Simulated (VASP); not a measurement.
# TiC: density of states

TiC (space group Fm3̄m, No. 225), a = 4.265 Å. Computed with LDA in VASP (13 × 13 × 13 k-points). The cell was relaxed with LDA. Zero is the Fermi level.

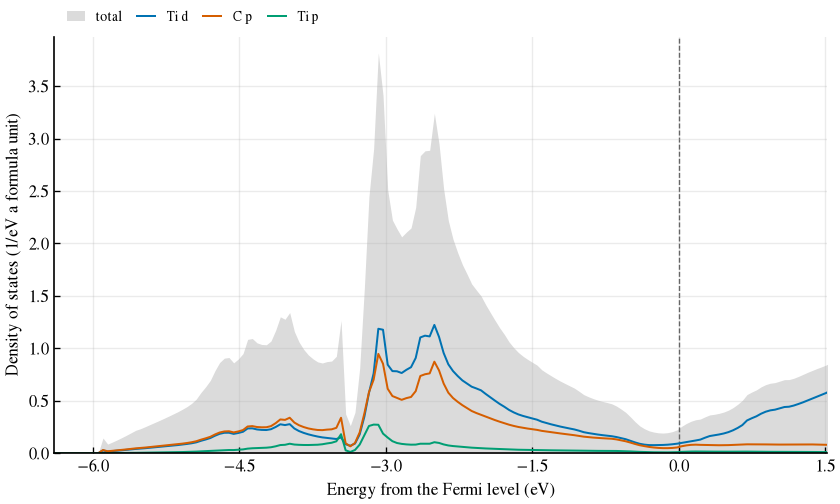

The density of states at the Fermi level is 0.23 per eV and formula unit; within 0.3 eV of it the states are a mix of Ti d (40 %) and C p (25 %). From about −5.9 eV up to zero the filled states follow one another without a break and hold 6 electrons a formula unit. The run's other 10 electrons a formula unit lie deeper. The curves by orbital and the shares of the total count only what lies inside spheres round the atoms; the rest lies between them.

Measured cost: 38 s on 2 MPI ranks of AMD EPYC 7R43 (Zen 3), shared host (VASP, SCF and DOS, LDA, TiC, 2 atoms, k-mesh 13×13×13, cutoff 520 eV).
